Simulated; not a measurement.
**Run report: BiSbPt2, single-point calculation**

BiSbPt2 (P-6m2, 4 atoms in the cell), computed with DFT, r2SCAN, plane waves, PAW, no spin polarisation.

The structure derives from a Materials Project entry. Figures and captions count atoms from 1; the log counts them from 0 in places.

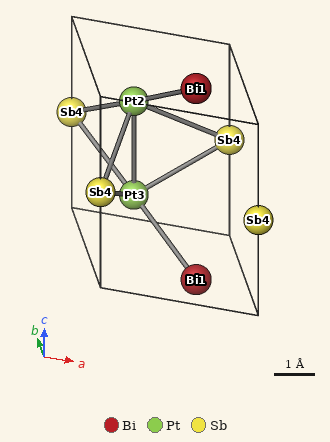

Fig. 1: The structure as given in the input (ball-and-stick view of the cell of the calculation, seen at an oblique angle; atoms are numbered from 1 in the order of the input). An atom can appear more than once, as a periodic image. Near neighbours in the periodic cell (some may lie outside the picture): Bi has 6 Pt at 2.85 Å; Pt has 3 Bi at 2.85 Å, 2 Pt at 2.72 to 2.83 Å and 3 Sb at 2.82 Å; Sb has 6 Pt at 2.82 Å.

## Input
```yaml
crystal:
  lattice:
    - [4.275921556597, 0.0, 0.0]
    - [-2.137960778299, 3.703056692603, 0.0]
    - [0.0, 0.0, 5.5527037642]
  atoms:
    - { symbol: Bi, position: [0.6666666666667, 0.3333333333333, 0.0] }
    - { symbol: Pt, position: [0.3333333333333, 0.6666666666667, 0.74501822] }
    - { symbol: Pt, position: [0.3333333333333, 0.6666666666667, 0.25498178] }
    - { symbol: Sb, position: [-1.850371707601e-17, -2.312964634743e-17, 0.5] }
  symmetry: { detect: false }
basis:
  ecutwfc: 500
  ecutrho_ratio: 4
kpoints:
  mp_grid: { grid: [7, 7, 4] }
hamiltonian:
  xc: r2scan
scf:
  occupations: { method: gaussian, width: 0.05 }
output:
  forces: true
  stress: true
  write_density: true
  write_potential: true
  elf: true
  volumetric_format: npy
```

Hardware: 4 threads of Arm Neoverse V1, 24 GiB of memory available, shared host.

Run as:
```bash
dft run input.yaml --threads 4 --pin off --max-ram 9216MiB --backend cpu --events-out ev --progress --plain --runs-dir out
```

## Log
```
Engine: dft, aarch64-unknown-linux-gnu
Pseudopotentials: kind: paw
Pseudopotential: Bi, paw, valence charge 15, recommended cutoff 500 eV (meta_gga), Bi.paw
Pseudopotential: Pt, paw, valence charge 18, recommended cutoff 500 eV (meta_gga), Pt.paw
Pseudopotential: Sb, paw, valence charge 15, recommended cutoff 500 eV (meta_gga), Sb.paw
Functional definition: r2SCAN
  parameter k0 = 0.174
  parameter k1 = 0.065
  parameter a1 = 4.9479
  exchange = r2scan_x(k0 = k0, k1 = k1, a1 = a1)
  correlation = r2scan_c
Crystal: 4 atoms, lattice volume = 87.921 Å³
Basis set: ecut = 500 eV, 2235 PW (Γ), exchange–correlation on 128×128×180 points (64 copies of the dense FFT grid, shifted against one another)
Bands: 40, of which v1, the nominal top of the filled ones, is band 33 counted from 1 (32 counted from 0)
Symmetry: 1 space group operations
k-points: 99 of 196 (time reversal used)
Non-local potential: Bi, projectors of the file, l = 0: 2, l = 1: 2, l = 2: 2, l = 3: 2
Non-local potential: Pt, projectors of the file, l = 0: 3, l = 1: 2, l = 2: 2, l = 3: 1
Non-local potential: Sb, projectors of the file, l = 0: 2, l = 1: 2, l = 2: 2, l = 3: 2
PAW form: soft (Blöchl's): semilocal exchange-correlation on the pseudo side does not see the compensation charge
PAW frozen core: Bi, regenerated for the run's functional (the file was generated under x = pbe(κ = 0.804, μ = 0.2195149727645171), c = pbe(β = 0.06672455060314922))
PAW frozen core: Pt, regenerated for the run's functional (the file was generated under x = pbe(κ = 0.804, μ = 0.2195149727645171), c = pbe(β = 0.06672455060314922))
PAW frozen core: Sb, regenerated for the run's functional (the file was generated under x = pbe(κ = 0.804, μ = 0.2195149727645171), c = pbe(β = 0.06672455060314922))
PAW one-centre angular grid: Bi, 590 points (default); XC on 160 Gauss nodes
PAW one-centre angular grid: Pt, 590 points (default); XC on 160 Gauss nodes
PAW one-centre angular grid: Sb, 590 points (default); XC on 160 Gauss nodes
Initial density: superposition of atomic densities (neutral atoms: chi_scale 0, normalization atom), corrected by the library's trained network
Initial wavefunctions: pseudopotential atomic-orbital guess
Functional: x = r2scan, c = r2scan; τ floored in thin density (d = 2e-4 eV/Å³)
SCF iter   1: F=—  HF=-43985.161811 eV  |F-HF|=—  |Δ(HF+E_count)|=         —  Δρ=1.06e-2  dr2=1.56e-1  dr2_τ=3.65e-2  ethr=1.77e-3  ⟨swp⟩=6.7  Hψ=16009  notcnv=0  defer=18
preconditioner: auto → LDOS  [insulator: Δε(μ)=0.058 eV  Ē_g=13.666 eV  σ=0.050 eV  W_gap=0.53  n_scr=22 (ndim 8)  ℏωp=25.0 eV  f_vac=0.019  D(μ)=1.62/eV (n_scr^D=8)  ε∞_Penn≈4.4  β→1.0]
SCF iter   2: F=—  HF=-43985.169846 eV  |F-HF|=—  |Δ(HF+E_count)|=   8.03e-3  Δρ=7.26e-3  dr2=5.19e-2  dr2_τ=1.63e-2  ethr=2.36e-4  ⟨swp⟩=2.1  Hψ=6572  notcnv=0  defer=206
SCF iter   3: F=—  HF=-43985.158617 eV  |F-HF|=—  |Δ(HF+E_count)|=   1.12e-2  Δρ=1.40e-3  dr2=2.94e-3  dr2_τ=1.70e-4  ethr=7.86e-5  ⟨swp⟩=2.0  Hψ=7035  notcnv=0  defer=206
SCF iter   4: F=—  HF=-43985.158231 eV  |F-HF|=—  |Δ(HF+E_count)|=   3.86e-4  Δρ=4.20e-4  dr2=3.09e-4  dr2_τ=2.31e-5  ethr=4.45e-6  ⟨swp⟩=2.0  Hψ=5076  notcnv=0  defer=206
SCF iter   5: F=—  HF=-43985.158166 eV  |F-HF|=—  |Δ(HF+E_count)|=   6.48e-5  Δρ=1.13e-4  dr2=6.32e-6  dr2_τ=6.86e-7  ethr=4.69e-7  ⟨swp⟩=2.0  Hψ=5220  notcnv=0  defer=206
SCF iter   6: F=—  HF=-43985.158173 eV  |F-HF|=—  |Δ(HF+E_count)|=   6.99e-6  Δρ=2.17e-5  dr2=3.30e-7  dr2_τ=2.00e-8  ethr=9.57e-9  ⟨swp⟩=2.0  Hψ=5249  notcnv=0  defer=206
SCF iter   7: F=-43985.158174 eV  HF=-43985.158174 eV  |F-HF|=1.66e-8  |Δ(HF+E_count)|=   5.13e-7  Δρ=4.82e-6  dr2=2.04e-8  dr2_τ=7.60e-10  ethr=1.52e-10  ⟨swp⟩=15.0  Hψ=32204  notcnv=0
SCF 1 converged in 7 iterations: F = -43985.158174 eV  dr2 = 2.04e-8
  greatest PAW one-centre occupation: 1.000 electrons in one spin orbital (limit 2), on the Pt atom at site 2 (counted from 0), in its partial waves of l = 0
```

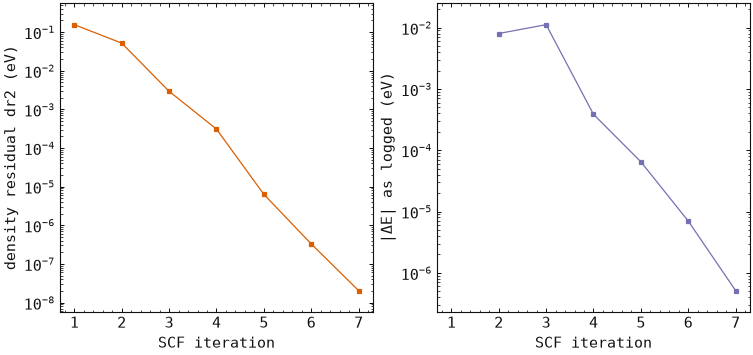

Fig. 2: Convergence of the self-consistent field: density residual dr2 and size of the energy change against the SCF iteration. The residual falls at every step.

```
SCF converged after 7 iterations
Free energy (F): -43985.158174 eV
Harris-Foulkes:  -43985.158174 eV  (|F-HF|=1.66e-8)
Internal energy: -43985.155185 eV  (E = F + TS)
E sigma→0 (E₀):  -43985.156680 eV
Entropy (-TS):   -0.002988 eV (-0.747 meV/atom)
Fermi energy:    15.555714 eV
--- Per-component energies (eV) ---
  E_band       = -701.273606
  E_kinetic    = 1788.066306
  E_local      = -6907.079056  (includes V_loc(G=0)·N_el)
  E_nonlocal   = 1331.494190
  E_hartree    = 2682.880108
  E_xc         = -769.269038
  E_vxc        = -936.498395  (∫ρ·V_xc dr)
  E_paw        = -34254.466367  (= ΣΔE_a)
  E_vpaw       = -1404.497878  (= ΣTr[D̂ρ^β])
  E_aug_tail   = 0.000017  (compensation charges beyond the density's cutoff)
  E_vtau       = 61.483447  (kinetic-family band-sum trace: ∫τ·v_τ [+ j·A + Jᵃ·Aᵃ] dr)
  E_ewald      = -7857.699941
  E_core_change = 0.918595  (= ΣΔE_core)
  E_smearing   = -0.002988  (= −TS)
  E_closure    = 0.000000  (closes the sum)
  Σ components = -43985.158174   (vs F -43985.158174, Δ=0.00e0)
--- Forces (eV/Å), atoms counted from 1 ---
  atom   1  Bi    -0.00000012    -0.00000101     0.00000000
  atom   2  Pt     0.00000080    -0.00000023    -0.05392864
  atom   3  Pt     0.00000138     0.00000019     0.05392803
  atom   4  Sb    -0.00000006     0.00000056    -0.00000014
  max |Σ_I F_I| component: 2.00e-6 eV/Å
--- Stress (GPa, compression-positive) ---
       -0.114510       0.000000       0.000001
        0.000000      -0.114510      -0.000000
        0.000001      -0.000000       0.185179
  P = ⅓ Tr σ = -0.0146 GPa (-0.146 kbar)
--- Band table (eV; the first three rows and the last of 99) ---
  k-point 0: bands = ["-84.8913", "-84.8781", "-38.7302", "-38.5312", "-38.5312", "-38.5042", "-38.5042", "-38.4533", "-14.6234", "-14.6234", "-14.6199", "-14.6199", "-14.6124", "-8.2365", "-8.2365", "-8.2338", "-8.2338", "-8.2228", "2.1755", "5.9269", "8.9568", "9.9183", "9.9183", "10.0446", "11.4208", "11.4208", "12.3350", "12.3350", "13.6632", "13.6632", "15.7319", "15.7319", "16.5381", "18.1930", "18.2752", "18.5938", "19.2470", "19.2470", "21.5274", "21.5274"]
  k-point 1: bands = ["-84.8896", "-84.8798", "-38.6923", "-38.5275", "-38.5275", "-38.5079", "-38.5079", "-38.4922", "-14.6234", "-14.6234", "-14.6199", "-14.6199", "-14.6123", "-8.2368", "-8.2368", "-8.2337", "-8.2337", "-8.2224", "2.4518", "4.9984", "10.1628", "10.1834", "10.1834", "10.5082", "11.6281", "11.6281", "11.8755", "11.8755", "13.0333", "13.0333", "15.1340", "16.1456", "16.6707", "16.6707", "18.9961", "18.9961", "19.4525", "20.0338", "21.6568", "21.6568"]
  k-point 2: bands = ["-84.8865", "-84.8829", "-38.6217", "-38.5639", "-38.5207", "-38.5207", "-38.5147", "-38.5147", "-14.6234", "-14.6234", "-14.6199", "-14.6199", "-14.6122", "-8.2370", "-8.2370", "-8.2336", "-8.2336", "-8.2219", "2.9296", "4.0922", "10.8281", "10.8281", "11.0276", "11.0276", "11.3099", "11.3429", "12.1012", "12.1012", "12.3370", "12.3370", "14.0328", "14.5083", "17.8888", "17.8888", "18.2800", "18.2800", "20.7465", "20.9385", "21.7585", "21.9426"]
  k-point 98: bands = ["-84.8895", "-84.8798", "-38.6921", "-38.5289", "-38.5279", "-38.5090", "-38.5084", "-38.4922", "-14.6230", "-14.6214", "-14.6196", "-14.6195", "-14.6099", "-8.2426", "-8.2362", "-8.2328", "-8.2194", "-8.2098", "3.5804", "5.1922", "9.1373", "9.9431", "10.2804", "10.7089", "11.1855", "11.8581", "12.3046", "12.3896", "12.5991", "12.8824", "13.4132", "14.2211", "14.3990", "16.1193", "16.6152", "18.8948", "20.2630", "20.8785", "21.9404", "23.3838"]
```

## File rho_z.tsv
```
# z_ang	rho[e/angstrom^3]
# format = dft-planar-average/11
# lattice	4.275921557	0.000000000	0.000000000
# lattice	-2.137960778	3.703056693	0.000000000
# lattice	0.000000000	0.000000000	5.552703764
# sites	4
# site	83	2.137960778	1.234352231	0.000000000
# site	78	-0.000000000	2.468704462	4.136865475
# site	78	-0.000000000	2.468704462	1.415838290
# site	51	-0.000000000	-0.000000000	2.776351882
0.000000	7.983914e-1
0.123393	7.777882e-1
0.246787	7.214987e-1
0.370180	6.438891e-1
0.493574	5.651022e-1
0.616967	5.155759e-1
0.740361	5.279177e-1
0.863754	6.141396e-1
0.987147	7.505150e-1
1.110541	8.922670e-1
1.233934	1.003449e0
1.357328	1.062978e0
1.480721	1.062624e0
1.604114	1.001682e0
1.727508	8.873577e-1
1.850901	7.415113e-1
1.974295	5.999195e-1
2.097688	5.030584e-1
2.221082	4.838379e-1
2.344475	5.572952e-1
2.467868	7.065422e-1
2.591262	8.779182e-1
2.714655	9.940243e-1
2.838049	9.940243e-1
2.961442	8.779182e-1
3.084835	7.065422e-1
3.208229	5.572952e-1
3.331622	4.838379e-1
3.455016	5.030584e-1
3.578409	5.999195e-1
3.701803	7.415113e-1
3.825196	8.873577e-1
3.948589	1.001682e0
4.071983	1.062624e0
4.195376	1.062978e0
4.318770	1.003449e0
4.442163	8.922670e-1
4.565556	7.505150e-1
4.688950	6.141396e-1
4.812343	5.279177e-1
4.935737	5.155759e-1
5.059130	5.651022e-1
5.182524	6.438891e-1
5.305917	7.214987e-1
5.429310	7.777882e-1
```

## File v_z.tsv
```
# z_ang	v_es[eV]	v_tot[eV]
# format = dft-planar-average/11
# xc	r2scan
# density_cutoff_ev	2000
# datasets	Bi=:simpson_from_first_knot:soft:shift=0	Pt=:simpson_from_first_knot:soft:shift=0	Sb=:simpson_from_first_knot:soft:shift=0
# lattice	4.275921557	0.000000000	0.000000000
# lattice	-2.137960778	3.703056693	0.000000000
# lattice	0.000000000	0.000000000	5.552703764
# sites	4
# site	83	2.137960778	1.234352231	0.000000000
# site	78	-0.000000000	2.468704462	4.136865475
# site	78	-0.000000000	2.468704462	1.415838290
# site	51	-0.000000000	-0.000000000	2.776351882
0.000000	3.820511e0	-7.934031e0
0.123393	4.071343e0	-7.565304e0
0.246787	4.808346e0	-6.886347e0
0.370180	5.948759e0	-5.803970e0
0.493574	7.211939e0	-4.587763e0
0.616967	8.169860e0	-3.788318e0
0.740361	8.536530e0	-3.544877e0
0.863754	8.295477e0	-4.039911e0
0.987147	7.676995e0	-4.897020e0
1.110541	6.971858e0	-5.842274e0
1.233934	6.384675e0	-6.586275e0
1.357328	6.056482e0	-7.015221e0
1.480721	6.060504e0	-7.023315e0
1.604114	6.381870e0	-6.655475e0
1.727508	6.904474e0	-5.992019e0
1.850901	7.523469e0	-5.127016e0
1.974295	8.218386e0	-4.098796e0
2.097688	8.968803e0	-2.996476e0
2.221082	9.653510e0	-2.049407e0
2.344475	1.010396e1	-1.447549e0
2.467868	1.027952e1	-1.291986e0
2.591262	1.032129e1	-1.167096e0
2.714655	1.033303e1	-1.215957e0
2.838049	1.033303e1	-1.215957e0
2.961442	1.032129e1	-1.167095e0
3.084835	1.027952e1	-1.291986e0
3.208229	1.010396e1	-1.447549e0
3.331622	9.653510e0	-2.049407e0
3.455016	8.968804e0	-2.996475e0
3.578409	8.218386e0	-4.098796e0
3.701803	7.523469e0	-5.127015e0
3.825196	6.904474e0	-5.992019e0
3.948589	6.381870e0	-6.655475e0
4.071983	6.060505e0	-7.023315e0
4.195376	6.056482e0	-7.015220e0
4.318770	6.384676e0	-6.586275e0
4.442163	6.971859e0	-5.842273e0
4.565556	7.676995e0	-4.897019e0
4.688950	8.295477e0	-4.039911e0
4.812343	8.536530e0	-3.544877e0
4.935737	8.169860e0	-3.788318e0
5.059130	7.211939e0	-4.587763e0
5.182524	5.948759e0	-5.803970e0
5.305917	4.808346e0	-6.886347e0
5.429310	4.071343e0	-7.565304e0
```

## Summary

| quantity | value |
| --- | --- |
| outcome | converged |
| space group (tolerance 0.01 Å) | P-6m2 (187) |
| electrons treated | 66 |
| free energy | −43985.1582 eV |
| Fermi energy | 15.556 eV |
| pressure | −0.01 GPa |
| largest force (length of the vector) | 0.054 eV/Å |
| wall time | 28 s (CPU time 1.8 min) |
| peak memory | 0.76 GiB |

## Notes

Settings chosen away from the usual ones: crystal.symmetry = {"detect": false}, kpoints.mp_grid.grid = [7, 7, 4]. These settings are looser than, or depart from, a standard set-up, so the numbers are not reference values for this system. Spin–orbit coupling is left out, which matters for Bi and Pt.
